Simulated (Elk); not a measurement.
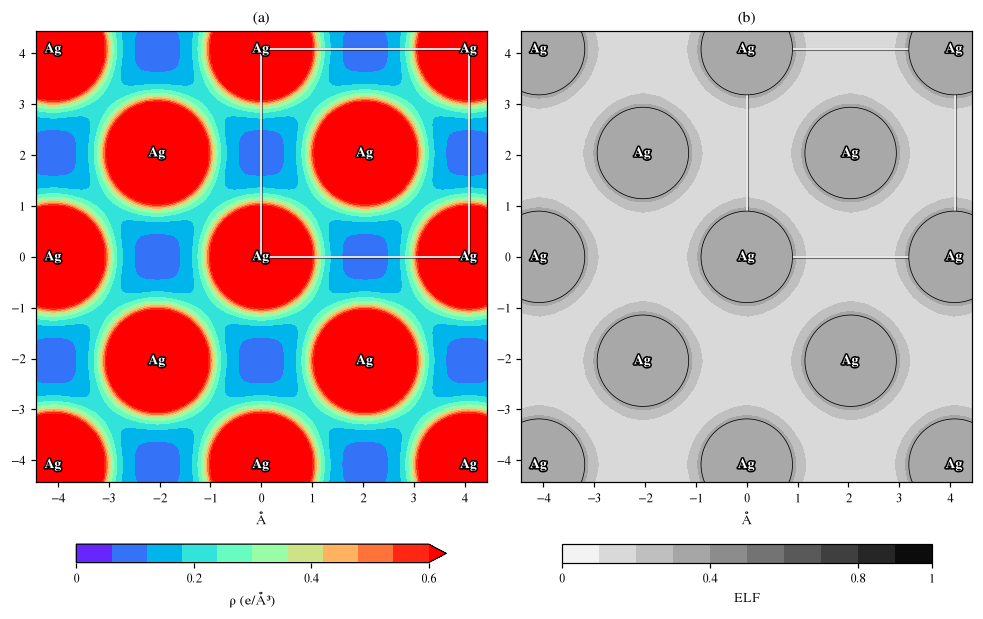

*Ag. (a) total electron density; (b) ELF on the (100) plane of the conventional cell. Grey discs cover the atomic cores in the ELF map.*

Space group Fm-3m.

These are results of Elk 11.2.3 (patched build), Elk Kohn-Sham DFT of a periodic cell, PBEsol, APW+lo, not measurements.

Read the bonding off the picture.

Atoms in the plane: Ag.
Ag–Ag (2.89 Å): the density is about 0.22 e/Å³ at the midpoint; the ELF is about 0.15 at the midpoint (no shared electron pair shows on this line).
Between the atoms the lowest density in this plane is 0.09 e/Å³.

Timing: the PBEsol band structure behind this took 7.9 s of wall time on 4 threads of Arm Neoverse V1. Launch command: `OMP_NUM_THREADS=4 elk`. The host was shared with other jobs.
